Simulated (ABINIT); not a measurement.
# Run report: BaLiF3, optical-spectrum calculation (part 1 of 2)

- system: BaLiF3 (Pm-3m, 5 atoms in the cell)
- method: Kohn-Sham DFT of a periodic cell, LDA, PseudoDojo NC SR LDA v0.4.1 standard, no spin polarisation (ABINIT 10.8.3)

The structure derives from a Materials Project entry.

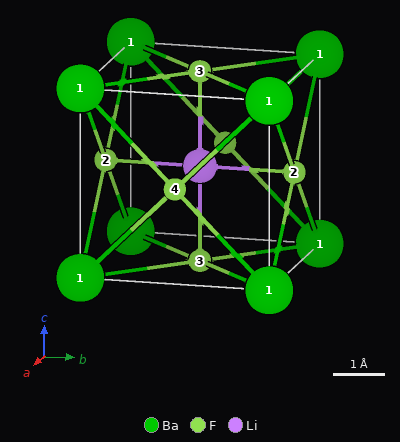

Fig. 1: The structure (ball-and-stick view of the cell of the calculation, seen slightly off an axis; atoms are numbered from 1 in the order of the input). An atom can appear more than once, as a periodic image.

### Input file
```
# Datasets
ndtset 3

# Pseudopotentials
pp_dirpath "./"
pseudos "Ba.upf, F.upf, Li.upf"

# Structure
acell 3*1.0 Angstrom
rprim
     3.8925839800     0.0000000000     0.0000000000
     0.0000000000     3.8925839800     0.0000000000
     0.0000000000     0.0000000000     3.8925839800
ntypat 3
znucl 56 9 3
natom 5
typat 1 2 2 2 3
chkprim 0
chksymtnons 0
tolsym 1.0e-6
xred
            0.0            0.0            0.0
            1/2            0.0            1/2
            1/2            1/2            0.0
            0.0            1/2            1/2
            1/2            1/2            1/2

# Plane-wave basis
ecut 42.0
ecutsm 0.5

# k points
ngkpt 8 8 8
nshiftk 1
shiftk 0.5 0.5 0.5
istwfk *1

# Exchange and correlation
ixc 7

# Bands and occupations
occopt 1

# SCF cycle
nstep 80
diemac 6.0

# Output
iomode 3
prteig 0
prtebands 0

# Dataset 1: ground state
nband1 17
tolvrs1 1.0e-12
prtden1 1
prtwf1 0
kptopt1 1

# Dataset 2: empty bands at fixed density
iscf2 -2
getden2 1
nband2 29
nbdbuf2 4
tolwfr2 1.0e-12
nstep2 120
prtden2 0
kptopt2 1

# Dataset 3: wave functions and velocity matrix elements in the full zone
optdriver3 8
wfk_task3 "wfk_optics_fullbz"
getwfk3 2
nband3 25
kptopt3 1
prtevk3 1
inclvkb3 2
```

### File optic.abi
```
&FILES
 ddkfile_1 = 'runo_DS3_1_EVK.nc',
 ddkfile_2 = 'runo_DS3_2_EVK.nc',
 ddkfile_3 = 'runo_DS3_3_EVK.nc',
 wfkfile = 'runo_DS3_WFK.nc'
/
&PARAMETERS
 broadening = 0.005512,
 domega = 0.002,
 maxomega = 0.8,
 scissor = 0.000000,
 tolerance = 0.002
/
&COMPUTATIONS
 num_lin_comp = 1,
 lin_comp = 11,
 num_nonlin_comp = 0
/
```

Launched with:
```bash
abinit run.abi > log 2>&1
optic optic.abi > optic.log 2>&1
```

### Output
```
.Version 10.8.3 of ABINIT
 DATASET    1 : space group Pm -3 m (#221); Bravais cP (primitive cubic)
================================================================================
 Values of the parameters that define the memory need for DATASET  1.
     intxc =       0    ionmov =       0      iscf =       7    lmnmax =       6
     lnmax =       6     mgfft =      45  mpssoang =       3    mqgrid =    3001
     natom =       5  nloc_mem =       1    nspden =       1   nspinor =       1
    nsppol =       1      nsym =      48    n1xccc =    2501    ntypat =       3
    occopt =       1   xclevel =       1
       mpw =        5190          nfft =       91125          nkpt =          20
================================================================================
================================================================================

 DATASET    2 : space group Pm -3 m (#221); Bravais cP (primitive cubic)
================================================================================
 Values of the parameters that define the memory need for DATASET  2.
     intxc =       0    ionmov =       0      iscf =      -2    lmnmax =       6
     lnmax =       6     mgfft =      45  mpssoang =       3    mqgrid =    3001
     natom =       5  nloc_mem =       1    nspden =       1   nspinor =       1
    nsppol =       1      nsym =      48    n1xccc =    2501    ntypat =       3
    occopt =       1   xclevel =       1
       mpw =        5190          nfft =       91125          nkpt =          20
================================================================================
================================================================================

 DATASET    3 : space group Pm -3 m (#221); Bravais cP (primitive cubic)
================================================================================
 Values of the parameters that define the memory need for DATASET  3.
     intxc =       0    ionmov =       0      iscf =       7    lmnmax =       6
     lnmax =       6     mgfft =      45  mpssoang =       3    mqgrid =    3001
     natom =       5  nloc_mem =       1    nspden =       1   nspinor =       1
    nsppol =       1      nsym =      48    n1xccc =    2501    ntypat =       3
    occopt =       1   xclevel =       1
       mpw =        5190          nfft =       91125          nkpt =          20
================================================================================
================================================================================

--------------------------------------------------------------------------------
------------- Echo of variables that govern the present computation ------------
--------------------------------------------------------------------------------
 -outvars: echo values of preprocessed input variables --------
            acell      1.8897261259E+00  1.8897261259E+00  1.8897261259E+00 Bohr
              amu      1.37327000E+02  1.89984032E+01  6.94100000E+00
          chkprim           0
      chksymtnons           0
           diemac      6.00000000E+00
             ecut      4.20000000E+01 Hartree
           ecutsm      5.00000000E-01 Hartree
           getden1          0
           getden2          1
           getden3          0
           getwfk1          0
           getwfk2          0
           getwfk3          2
             iscf1          7
             iscf2         -2
             iscf3          7
              ixc           7
           jdtset        1    2    3
         kptrlatt        8    0    0      0    8    0      0    0    8
          kptrlen      5.88473412E+01
            natom           5
            nband1         17
            nband2         29
            nband3         25
           nbdbuf1          0
           nbdbuf2          4
           nbdbuf3          0
           ndtset           3
            ngfft          45      45      45
             nkpt          20
            nstep1         80
            nstep2        120
            nstep3         80
             nsym          48
           ntypat           3
        optdriver1          0
        optdriver2          0
        optdriver3          8
           prtden1          1
           prtden2          0
           prtden3          1
        prtebands           0
           prteig           0
           prtevk1          0
           prtevk2          0
           prtevk3          1
            prtwf1          0
            prtwf2          1
            prtwf3          1
            rprim      3.8925839800E+00  0.0000000000E+00  0.0000000000E+00
                       0.0000000000E+00  3.8925839800E+00  0.0000000000E+00
                       0.0000000000E+00  0.0000000000E+00  3.8925839800E+00
           shiftk      5.00000000E-01  5.00000000E-01  5.00000000E-01
          spgroup         221
           tolsym      1.00000000E-06
           tolvrs1     1.00000000E-12
           tolvrs2     0.00000000E+00
           tolvrs3     0.00000000E+00
           tolwfr1     0.00000000E+00
           tolwfr2     1.00000000E-12
           tolwfr3     0.00000000E+00
            typat      1  2  2  2  3
         wfk_task1          0
         wfk_task2          0
         wfk_task3          7
           xangst      0.0000000000E+00  0.0000000000E+00  0.0000000000E+00
                       1.9462919900E+00  0.0000000000E+00  1.9462919900E+00
                       1.9462919900E+00  1.9462919900E+00  0.0000000000E+00
                       0.0000000000E+00  1.9462919900E+00  1.9462919900E+00
                       1.9462919900E+00  1.9462919900E+00  1.9462919900E+00
            xcart      0.0000000000E+00  0.0000000000E+00  0.0000000000E+00
                       3.6779588221E+00  0.0000000000E+00  3.6779588221E+00
                       3.6779588221E+00  3.6779588221E+00  0.0000000000E+00
                       0.0000000000E+00  3.6779588221E+00  3.6779588221E+00
                       3.6779588221E+00  3.6779588221E+00  3.6779588221E+00
             xred      0.0000000000E+00  0.0000000000E+00  0.0000000000E+00
                       5.0000000000E-01  0.0000000000E+00  5.0000000000E-01
                       5.0000000000E-01  5.0000000000E-01  0.0000000000E+00
                       0.0000000000E+00  5.0000000000E-01  5.0000000000E-01
                       5.0000000000E-01  5.0000000000E-01  5.0000000000E-01
            znucl       56.00000    9.00000    3.00000

================================================================================

 chkinp: Checking input parameters for consistency, jdtset=   1.

 chkinp: Checking input parameters for consistency, jdtset=   2.

 chkinp: Checking input parameters for consistency, jdtset=   3.

================================================================================
== DATASET  1 ==================================================================

--- !DatasetInfo
iteration_state: {dtset: 1, }
dimensions: {natom: 5, nkpt: 20, mband: 17, nsppol: 1, nspinor: 1, nspden: 1, mpw: 5190, }
cutoff_energies: {ecut:  42.0, pawecutdg:  -1.0, }
electrons: {nelect:   3.40000000E+01, charge:   0.00000000E+00, occopt:   1.00000000E+00, tsmear:   1.00000000E-02, }
meta: {optdriver: 0, ionmov: 0, optcell: 0, iscf: 7, paral_kgb: 0, }
...

 Exchange-correlation functional for the present dataset will be:
  LDA: Perdew-Wang 92 LSD fit to Ceperley-Alder data - ixc=7
  J.P.Perdew and Y.Wang, PRB 45, 13244 (1992)

 Real(R)+Recip(G) space primitive vectors, cartesian coordinates (Bohr,Bohr^-1):
 R(1)=  7.3559176  0.0000000  0.0000000  G(1)=  0.1359450  0.0000000  0.0000000
 R(2)=  0.0000000  7.3559176  0.0000000  G(2)=  0.0000000  0.1359450  0.0000000
 R(3)=  0.0000000  0.0000000  7.3559176  G(3)=  0.0000000  0.0000000  0.1359450
 Unit cell volume ucvol=  3.9802521E+02 bohr^3
 Angles (23,13,12)=  9.00000000E+01  9.00000000E+01  9.00000000E+01 degrees

 getcut: wavevector=  0.0000  0.0000  0.0000  ngfft=  45  45  45
         ecut(hartree)=     42.000   => boxcut(ratio)=   2.05034

--- Pseudopotential description ------------------------------------------------
- pspini: atom type   1  psp file is ./Ba.upf
  56.00000  10.00000  180309                  znucl, zion, pspdat
12 -1012 2 -1 1912                            pspcod,pspxc,lmax,lloc,mmax
     nproj     2     2     2

- pspini: atom type   2  psp file is ./F.upf
   9.00000   7.00000  201202                  znucl, zion, pspdat
12 -1012 2 -1 824                             pspcod,pspxc,lmax,lloc,mmax
     nproj     2     2     1

- pspini: atom type   3  psp file is ./Li.upf
   3.00000   3.00000  180309                  znucl, zion, pspdat
12 -1012 1 -1 1944                            pspcod,pspxc,lmax,lloc,mmax
     nproj     2     2     0

   1.47571158E+03                                ecore*ucvol(ha*bohr**3)
--------------------------------------------------------------------------------

================================================================================

--- !BeginCycle
iteration_state: {dtset: 1, }
solver: {iscf: 7, nstep: 80, nline: 4, wfoptalg: 0, }
tolerances: {tolvrs: 1.00E-12, }
...

     iter   Etot(hartree)      deltaE(h)  residm     vres2
 ETOT  1  -109.09437747948    -1.091E+02 2.767E-01 1.591E+02
 ETOT  2  -109.41801474959    -3.236E-01 3.053E-03 2.850E+01
 ETOT  3  -109.41848370931    -4.690E-04 6.044E-05 1.337E+01
 ETOT  4  -109.41597230888     2.511E-03 1.656E-04 2.426E+01
 ETOT  5  -109.42046885086    -4.497E-03 8.270E-05 3.411E+00
 ETOT  6  -109.42109090077    -6.220E-04 8.170E-06 2.509E-04
 ETOT  7  -109.42109135622    -4.555E-07 7.372E-09 1.540E-04
 ETOT  8  -109.42109141121    -5.499E-08 2.228E-10 1.669E-06
 ETOT  9  -109.42109141124    -3.062E-11 4.556E-12 9.360E-07
 ETOT 10  -109.42109141136    -1.178E-10 2.315E-12 1.269E-10
 ETOT 11  -109.42109141136    -1.549E-12 2.199E-15 1.180E-11
 ETOT 12  -109.42109141136     2.700E-12 3.076E-17 1.578E-12
 ETOT 13  -109.42109141136    -4.277E-12 4.234E-18 2.335E-15

 At SCF step   13       vres2   =  2.34E-15 < tolvrs=  1.00E-12 =>converged.

 Cartesian components of stress tensor (hartree/bohr^3)
  sigma(1 1)=  2.96701204E-08  sigma(3 2)=  0.00000000E+00
  sigma(2 2)=  2.96701204E-08  sigma(3 1)=  0.00000000E+00
  sigma(3 3)=  2.96701204E-08  sigma(2 1)=  0.00000000E+00
```

The ABINIT run behind this (5 atoms in its input) took 4.3 min on one thread of Arm Neoverse V1. The host was shared, so the time is rough.
